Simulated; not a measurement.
# Self-trapping of an added hole in NiSO4 (Cmcm), part 2 of 2

Question: is an added hole in NiSO4 (Cmcm) a free carrier or a small polaron? The trial puts it on one O atom. The model is a cell of 48 host atoms; several levels of theory are compared, with their cost.

Plane-wave PAW DFT, PBEsol+U; relaxation of all atoms of a supercell at fixed charge in a uniform background; PAW set soft_1.

So far: The starting structure; Relaxation with the hole, PBEsol+U (5 eV).

### 2. Relaxation with the hole, PBEsol+U (5 eV) (continued)

Relaxation path:

```tsv
step	energy less that of the first step (eV)	largest force component (eV/Å)
1	0.0000	10.0889
2	-0.6709	7.0713
3	-1.3451	0.5696
4	-1.4458	0.0668
5	-1.4460	0.0661
6	-1.4481	0.0315
7	-1.4483	0.0154
8	-1.4483	0.0047
```

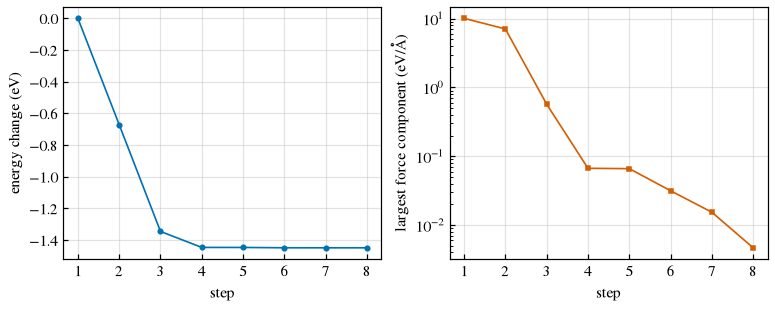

Energy and largest force along the relaxation.

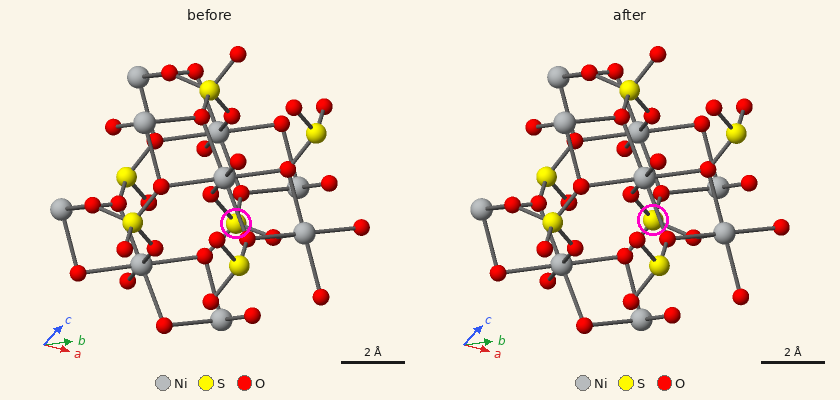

Before and after: the atoms that start within 5 Å of the centre. S13, which moves most, is ringed if it is among them.

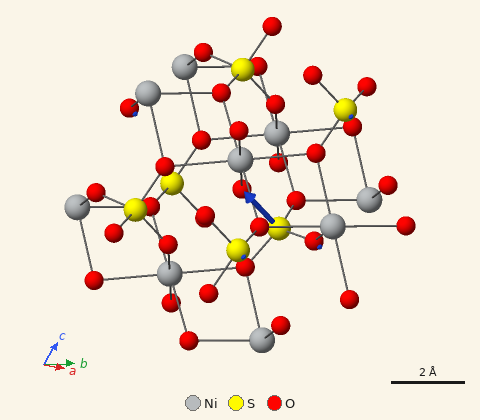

Displacements in the relaxation from the typed sites near the centre, exaggerated; the longest in the cell stands for 0.19 Å.

The atoms that moved most (Å, from the sites as typed, ahead of the random displacement):

```tsv
atom	dx	dy	dz	length
S13	0.000	0.100	-0.158	0.187
O35	0.000	-0.008	0.014	0.016
O33	0.000	-0.008	0.014	0.016
O34	0.000	-0.008	0.014	0.016
O36	0.000	-0.008	0.014	0.016
S14	0.000	-0.009	0.010	0.013
S15	0.000	-0.009	0.010	0.013
S16	0.000	-0.008	0.010	0.013
```

The moves above count from the input, in which the atoms at the trial site were already displaced.

Neighbours of the ideal centre at the end:

```tsv
atom	distance (Å)
O45	0.011
S13	1.477
Ni4	1.999
O29	2.427
O19	2.428
O35	2.483
O38	2.669
O39	2.670
```

The sizes of all changes add to about 0.8 μB, shared by more than 30 atoms in effect: the carrier has spread out.

### 3. The states that it is compared with

Its energy has a meaning only beside the cell without the carrier and the carrier left in the undistorted cell, under the same functional.

Times on 4 threads of Arm Neoverse V1, shared host:

```tsv
charge	start	kind	largest change of a moment (μB)	time
0	ideal sites	relaxation	-	39 s
+1	the relaxed neutral cell	single point	0.03	27 s
```

### 4. States in the gap, PBEsol+U (5 eV)

A single point on the relaxed atoms asks for the levels and how far each is spread.

File qp1_M1_trap.U5/input.yaml:

```yaml
crystal:
  lattice:
    - [0.0, 7.86845165, 6.32186744]
    - [5.15690987, 1.2e-07, 6.32186729]
    - [5.15690987, 7.86845153, 1.6e-07]
  atoms:
    - { symbol: Ni, position: [6.8e-05, 0.000458, -0.000568], spin: 2.0 }
    - { symbol: Ni, position: [7.2e-05, 0.000479, 0.499418], spin: 2.0 }
    - { symbol: Ni, position: [0.50009, 0.500471, -0.000597], spin: 2.0 }
    - { symbol: Ni, position: [0.500077, 0.50047, 0.499399], spin: 2.0 }
    - { symbol: Ni, position: [0.250069, 0.250489, 0.249416], spin: -2.0 }
    - { symbol: Ni, position: [0.250088, 0.250477, 0.749408], spin: -2.0 }
    - { symbol: Ni, position: [0.750059, 0.750466, 0.249419], spin: -2.0 }
    - { symbol: Ni, position: [0.750071, 0.750473, 0.749414], spin: -2.0 }
    - { symbol: S, position: [0.050239, 0.699236, 0.300666] }
    - { symbol: S, position: [0.050265, 0.69924, 0.800672] }
    - { symbol: S, position: [0.550278, 0.199235, 0.300656] }
    - { symbol: S, position: [0.550265, 0.199251, 0.800634] }
    - { symbol: S, position: [0.449863, 0.801717, 0.1982] }
    - { symbol: S, position: [0.449865, 0.801727, 0.698177] }
    - { symbol: S, position: [0.949858, 0.301715, 0.198175] }
    - { symbol: S, position: [0.949889, 0.301698, 0.698206] }
    - { symbol: O, position: [0.011405, 0.240016, 0.023009] }
    - { symbol: O, position: [0.011432, 0.24, 0.523037] }
    - { symbol: O, position: [0.511434, 0.739992, 0.023032] }
    - { symbol: O, position: [0.5114, 0.740015, 0.523008] }
    - { symbol: O, position: [0.488721, 0.260945, 0.475831] }
    - { symbol: O, position: [0.488736, 0.260916, 0.975814] }
    - { symbol: O, position: [0.988733, 0.760921, 0.475827] }
    - { symbol: O, position: [0.988714, 0.76092, 0.975859] }
    - { symbol: O, position: [0.225569, 0.524059, 0.238899] }
    - { symbol: O, position: [0.225605, 0.524063, 0.738937] }
    - { symbol: O, position: [0.72559, 0.024055, 0.238949] }
    - { symbol: O, position: [0.725601, 0.02408, 0.738842] }
    - { symbol: O, position: [0.274541, 0.976913, 0.259944] }
    - { symbol: O, position: [0.274538, 0.976897, 0.759901] }
    - { symbol: O, position: [0.774518, 0.476885, 0.259907] }
    - { symbol: O, position: [0.774544, 0.476869, 0.759965] }
    - { symbol: O, position: [0.097668, 0.349766, 0.150207] }
    - { symbol: O, position: [0.097728, 0.349736, 0.650188] }
    - { symbol: O, position: [0.597742, 0.849722, 0.150145] }
    - { symbol: O, position: [0.597743, 0.849694, 0.650153] }
    - { symbol: O, position: [0.09812, 0.847183, 0.152761] }
    - { symbol: O, position: [0.098138, 0.847176, 0.652757] }
    - { symbol: O, position: [0.598129, 0.347189, 0.152762] }
    - { symbol: O, position: [0.598123, 0.347207, 0.65274] }
    - { symbol: O, position: [0.402422, 0.151226, 0.348677] }
    - { symbol: O, position: [0.402422, 0.151199, 0.848668] }
    - { symbol: O, position: [0.902335, 0.651291, 0.348715] }
    - { symbol: O, position: [0.902388, 0.651266, 0.848697] }
    - { symbol: O, position: [0.401944, 0.653806, 0.346137], spin: 1.0 }
    - { symbol: O, position: [0.401985, 0.653808, 0.846113] }
    - { symbol: O, position: [0.901979, 0.153794, 0.346111] }
    - { symbol: O, position: [0.901981, 0.153779, 0.846132] }
  host:
    repeats: [1, 1, 1]
    atoms:
      - { symbol: Ni, position: [0.0, 0.0, 0.0], spin: 2.0 }
      - { symbol: Ni, position: [0.0, 0.0, 0.5], spin: 2.0 }
      # ... 46 more atoms of the perfect host
total_charge: 1
basis:
  ecutwfc: 420
  xc_grid: 2
hamiltonian:
  xc: pbesol
  hubbard:
    sites: [{ species: Ni, l: d, u_eff: 5.0 }]
    projectors: ortho-atomic
  pseudopotentials: { kind: paw, paw: { folder: soft_1 }, xc_functional: pbe }
kpoints:
  mp_grid: { grid: [1, 1, 1] }
magnetization:
  spin_polarized: true
  initial_magnetization: 1
  spin_locking: { lock_magnetization: hard }
scf:
  occupations: { method: fixed }
  max_iter: 100
output:
  forces: true
  charged_corrections:
    epsilon: [3.57, 3.52, 3.46]
    static_epsilon: [9.04, 6.09, 6.06]
    defect_position: [0.401929, 0.652782, 0.347218]
  eigenvalues: true
  eigenstates: { localisation: true }
  populations: true
  efg: {}
  write_density: true
  write_potential: true
  volumetric_format: npy
checkpoint:
  read: "../qp1_M1_trap.U5relax.run"
  write: "../qp1_M1_trap.U5.run"
  compress: false
  write_wavefunctions: true
  write_every: 100000
```

Started as:

```
$ dft run input.yaml --threads 4 --pin off --max-ram 9420MiB --backend cpu --events-out ev --progress --plain --runs-dir out
```

Numbers of over 12 decimals in the logs are rounded to 6 here.

Output:

```text
[...]
Crystal: 48 atoms, lattice volume = 513.043 Å³
Basis set: ecut = 420 eV, 10043 PW (Γ), exchange–correlation on 144×120×128 points (8 copies of the dense FFT grid, shifted against one another)
Bands: 240, of which v1, the nominal top of the filled ones, is band 192 counted from 1 (191 counted from 0)
Symmetry: 1 space group operations
[...]
k-points: 1
[...]
Stability of the state it starts from, as read at its close in the collinear treatment: not read negative (Ritz values of 1 − χ₀K, real part plus size of imaginary part, from 0.39 to 1.2, by its mixing steps under no symmetry); [...]
Starting moments: Σ|m| = 17 μB on 9 of 48 sites; this step starts from the density that it was given
[...]
iter 1 solved again at ethr=1.50e-9 eV; its pass at ethr=6.99e-11 eV (dr2=5.75e-6 eV) is discarded
[...]
SCF iter   4: F=-71440.168972 eV  HF=-71440.168972 eV  |F-HF|=3.30e-8  |Δ(HF+E_count)|=   3.84e-8  Δρ=1.83e-6 (↑1.78e-6 ↓1.83e-6)  dr2=1.81e-8  dr2_m=4.36e-9  M=1.000 μB ∫|m|=15.731 μB  ethr=2.61e-11  ⟨swp⟩=11.0  Hψ=3601  notcnv=0
SCF 1 converged in 4 iterations: F = -71440.168972 eV  dr2 = 1.81e-8
[...]
SCF converged after 4 iterations
[...]
Magnetization: 1.0000 μB (192.0000 up, 191.0000 down)
Absolute magnetization: 15.7259 μB (∫|ρ↑−ρ↓|, with the PAW one-centre terms)
[...]
Per-site moments (μB) at R_I (Å): [(1.703289, 0.828528), (1.703339, 0.828588), (1.703336, 0.828577), [... 45 left out ...]
[...]
atom  31  O  V_zz =   +13.793954   η = 0.5635   by run symmetry: allowed
[...]
atom  35  O  V_zz =   +13.152122   η = 0.2147   by run symmetry: allowed
[...]
atom  38  O  V_zz =   +13.223142   η = 0.2151   by run symmetry: allowed
[...]
atom  39  O  V_zz =   +13.222560   η = 0.2154   by run symmetry: allowed
[...]
atom  45  O  V_zz =   +13.222032   η = 0.2158   by run symmetry: allowed
[...]
F Makov-Payne    = n/a  (the rows are of the electrons' constant alone; dft place-levels tells what screens the charge)
[...]
--- Band table (eV) ---
[...]
Occupation matrices written to <dir>
--- Löwdin populations: 48 sites ---
  site symbol       q [e]    m [muB]
     0     Ni     16.6993     1.7123
     1     Ni     16.6993     1.7123
  [... 1 atom left out ...]
     3     Ni     16.6993     1.7123
  [... 8 atoms left out ...]
    12      S      3.4452    -0.0049
  [... 5 atoms left out ...]
    18      O      6.8078     0.0187
    19      O      6.8078     0.0187
  [... 8 atoms left out ...]
    28      O      6.8078     0.0186
  [... 1 atom left out ...]
    30      O      6.8079     0.0187
  [... 3 atoms left out ...]
    34      O      6.7562     0.0104
  [... 2 atoms left out ...]
    37      O      6.7569     0.0686
    38      O      6.7569     0.0685
  [... 5 atoms left out ...]
    44      O      6.7568     0.0686
  [... 3 atoms left out ...]
  spilling = 0.012530 (of n_electrons = 383.000000)
[key lines of the parts left out:]
Free energy (F): -71440.168972 eV
Fermi energy:    6.123899 (↑ 6.123899, ↓ 5.942552) eV
```

It took 13 s on 4 threads of Arm Neoverse V1, shared host; peak memory 1.1 GiB; 49 s of CPU time.

From eigenstates.tsv, first k-point; energies on the run's zero. The participation number counts the atoms that a state is spread over, of 48; bands count from 0.

```tsv
spin	band	energy (eV)	occupation	participation	largest share on	share
down	185	5.639	1.00	35.5	O33	0.04
down	186	5.813	1.00	28.7	O44	0.06
down	187	5.813	1.00	28.7	O35	0.06
down	188	5.838	1.00	33.7	O38	0.03
down	189	5.891	1.00	25.4	O22	0.05
down	190	5.943	1.00	35.9	O20	0.03
down	191	6.221	0.00	36.5	O35	0.04
down	192	9.239	0.00	3.0	Ni3	0.40
down	193	9.240	0.00	3.0	Ni1	0.40
down	194	9.345	0.00	5.6	Ni3	0.21
down	195	9.517	0.00	6.4	Ni1	0.20
up	186	5.764	1.00	28.4	O47	0.05
up	187	5.764	1.00	28.4	O37	0.05
up	188	5.767	1.00	33.8	O20	0.03
up	189	5.850	1.00	25.2	O18	0.05
up	190	5.883	1.00	34.1	O35	0.04
up	191	6.124	1.00	37.3	O38	0.04
up	192	9.130	0.00	4.4	Ni8	0.32
up	193	9.130	0.00	4.4	Ni6	0.32
up	194	9.310	0.00	5.6	Ni8	0.21
up	195	9.482	0.00	6.4	Ni6	0.20
up	196	9.535	0.00	5.6	Ni5	0.21
```

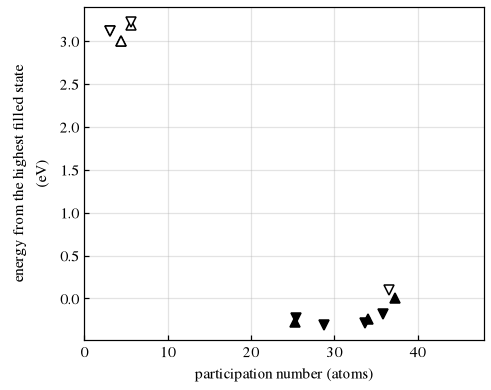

States next to the filling edge at the first k-point: energy against spread. Filled marks are occupied, open marks empty; triangles up and down are the spins.

Under PBEsol+U (5 eV) at the zone centre alone, the highest filled state is spin up, spread over 37 of 48 atoms, and the lowest empty one, 0.10 eV above it, is spin down, spread over 37 of 48 atoms.

Valence electrons by atom (Löwdin), nearest atoms first, with the excess over far atoms of the same element, which can also hold differences between inequivalent host sites (the log counts sites from 0):

```tsv
atom	distance from the centre (Å)	electrons	excess
O45	0.01	6.757	-0.024
S13	1.48	3.445	0.000
Ni4	2.00	16.699	-0.003
O29	2.43	6.808	0.027
O19	2.43	6.808	0.027
O35	2.48	6.756	-0.024
O38	2.67	6.757	-0.024
O39	2.67	6.757	-0.024
```

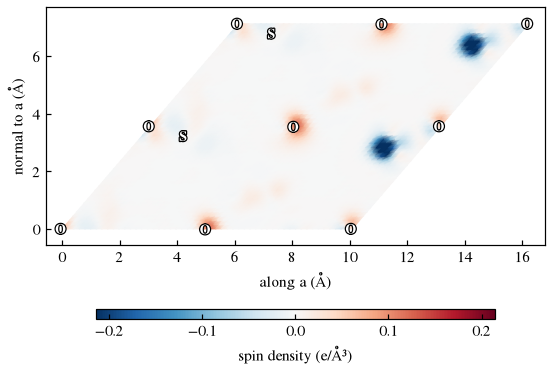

Spin density in the ac plane at fractional y = 0.653, through the centre, with atoms of S and O within 0.45 Å of it.

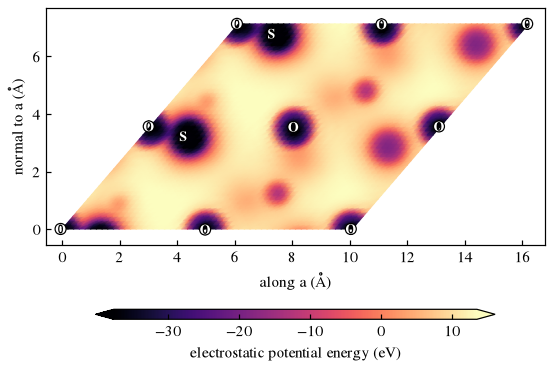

Electrostatic potential energy in the ac plane at fractional y = 0.653, through the centre, with atoms of S and O within 0.45 Å of it. With pseudopotentials it is smooth inside the atoms' cores, unlike the true potential.

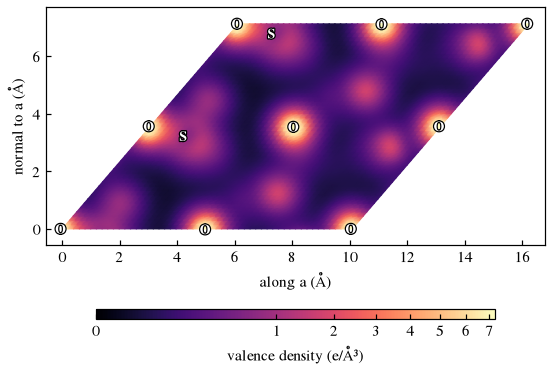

Valence density in the ac plane at fractional y = 0.653, through the centre, with atoms of S and O within 0.45 Å of it. It is the smooth field of the valence electrons, not physical close to the nuclei. The colour scale is stretched toward low values.

Uncorrected and at zero smearing, the relaxed cell and the carrier in the undistorted cell agree within 0.02 eV.

No level is given here: the program refused to align this charged cell with the host.

### 5. Relaxing again with PBEsol+U (4 eV)

U goes from 5.0 to 4.0 eV, from the same distorted start, to see how the trapping follows it.

File qp1_M1_trap.U4relax/input.yaml:

```yaml
crystal:
  lattice:
    - [0.0, 7.86845165, 6.32186744]
    - [5.15690987, 1.2e-07, 6.32186729]
    - [5.15690987, 7.86845153, 1.6e-07]
  atoms:
    - { symbol: Ni, position: [0.0, 0.0, 0.0], spin: 2.0 }
    - { symbol: Ni, position: [0.0, 0.0, 0.5], spin: 2.0 }
[... 1 atom line left out ...]
    - { symbol: Ni, position: [0.5, 0.5, 0.5], spin: 2.0 }
[... 8 atom lines left out ...]
    - { symbol: S, position: [0.4561, 0.820474, 0.179526] }
[... 5 atom lines left out ...]
    - { symbol: O, position: [0.511115, 0.738885, 0.023962] }
[... 9 atom lines left out ...]
    - { symbol: O, position: [0.273962, 0.976038, 0.261115] }
[... 5 atom lines left out ...]
    - { symbol: O, position: [0.597219, 0.848071, 0.151929] }
[... 9 atom lines left out ...]
    - { symbol: O, position: [0.401929, 0.652781, 0.347219], spin: 1.0 }
[... 2 atom lines left out ...]
    - { symbol: O, position: [0.901929, 0.152781, 0.847219] }
  host:
    repeats: [1, 1, 1]
    atoms:
      - { symbol: Ni, position: [0.0, 0.0, 0.0], spin: 2.0 }
      - { symbol: Ni, position: [0.0, 0.0, 0.5], spin: 2.0 }
      # ... 46 more atoms of the perfect host
total_charge: 1
basis:
  ecutwfc: 420
  xc_grid: 2
hamiltonian:
  xc: pbesol
  hubbard:
    sites: [{ species: Ni, l: d, u_eff: 4.0 }]
    projectors: ortho-atomic
  pseudopotentials: { kind: paw, paw: { folder: soft_1 }, xc_functional: pbe }
kpoints:
  mp_grid: { grid: [1, 1, 1] }
magnetization:
  spin_polarized: true
  initial_magnetization: 1
  spin_locking: { lock_magnetization: hard }
scf:
  occupations: { method: fixed }
  max_iter: 100
output:
  forces: true
  charged_corrections:
    epsilon: [3.57, 3.52, 3.46]
    static_epsilon: [9.04, 6.09, 6.06]
    defect_position: [0.401929, 0.652782, 0.347218]
relax:
  f_tol: 0.025
  max_steps: 60
  random_displacement: { amplitude: 0.02, seed: 9585 }
checkpoint:
  write: "../qp1_M1_trap.U4relax.run"
  compress: false
  write_wavefunctions: true
  write_every: 100000
```

The job ended after 91 s (4 threads; peak memory 1.1 GiB; 5.9 min of CPU time).

The relaxation took 7 steps and gained 1.45 eV from the distorted start.

From the single point at the end of this step. The sizes of all changes add to about 0.8 μB, shared by more than 30 atoms in effect: the carrier has spread out.

No level is given here: the program refused to align this charged cell with the host.

### 6. Relaxing again with PBEsol+U (2 eV)

U goes from 4.0 to 2.0 eV, from the same distorted start, to see how the trapping follows it.

qp1_M1_trap.U2relax/input.yaml, as its differences from qp1_M1_trap.U4relax/input.yaml of step 5:

```diff
@@ -35,3 +35,3 @@
   hubbard:
-    sites: [{ species: Ni, l: d, u_eff: 4.0 }]
+    sites: [{ species: Ni, l: d, u_eff: 2.0 }]
     projectors: ortho-atomic
@@ -58,3 +58,3 @@
 checkpoint:
-  write: "../qp1_M1_trap.U4relax.run"
+  write: "../qp1_M1_trap.U2relax.run"
   compress: false
```

Elapsed: 1.8 min, on 4 threads; peak memory 1.1 GiB; 6.9 min of CPU time.

The relaxation took 8 steps and gained 1.49 eV from the distorted start.

From the single point at the end of this step. The sizes of all changes add to about 0.9 μB, shared by about 26 atoms in effect: the carrier has spread out.

No level is given here: the program refused to align this charged cell with the host.

### 7. All levels of theory side by side

```tsv
level of theory	atoms	atoms that share the moment	localised	time for the trial state
PBEsol+U (5 eV)	relaxed	more than 30	no	1.8 min
PBEsol+U (4 eV)	relaxed	more than 30	no	1.7 min
PBEsol+U (2 eV)	relaxed	about 26	no	2 min
```

### 8. Summary of results

| Property | Result |
| --- | --- |
| carrier localised (PBEsol+U (5 eV)) | no |
| carrier localised (PBEsol+U (4 eV)) | no |
| carrier localised (PBEsol+U (2 eV)) | no |

In words: With PBEsol+U (5 eV) the hole did not stay localised from this start: it is shared by more than 30 of the 48 atoms in effect. It spreads at every relaxed level of theory in the table. No U acts on O, so these runs are biased against a carrier trapped there. The host's magnetic order was assumed (antiferromagnetic in the unit cell, high spin) and need not be the ground state. The total moment is locked, so a carrier of the other spin direction was not tried. The point with the carrier in the undistorted cell ran without the search for lower states. One trial site was relaxed, so another site or form can lie lower. Limits: sampling at the zone centre alone can move energies of charged and open-shell states by tenths of an eV or more in cells of this size; the images are only 8.2 Å apart; gap and trapping depend on the U chosen (Ni d 5.0 eV).

[Logs are printed without paths, hosts, clocks, repeated set-up lines and the standing remarks that a program may print on its own settings, such as how far it seeks lower states.]

[Hosts, paths, dates, database ids (printed as entryN), source tags and the programs' standing remarks are cut or masked in the printed files.]

[For some hosts the program warned that the k-mesh of the response run may be too coarse for force constants and the static dielectric constant; such warnings are not shown here.]
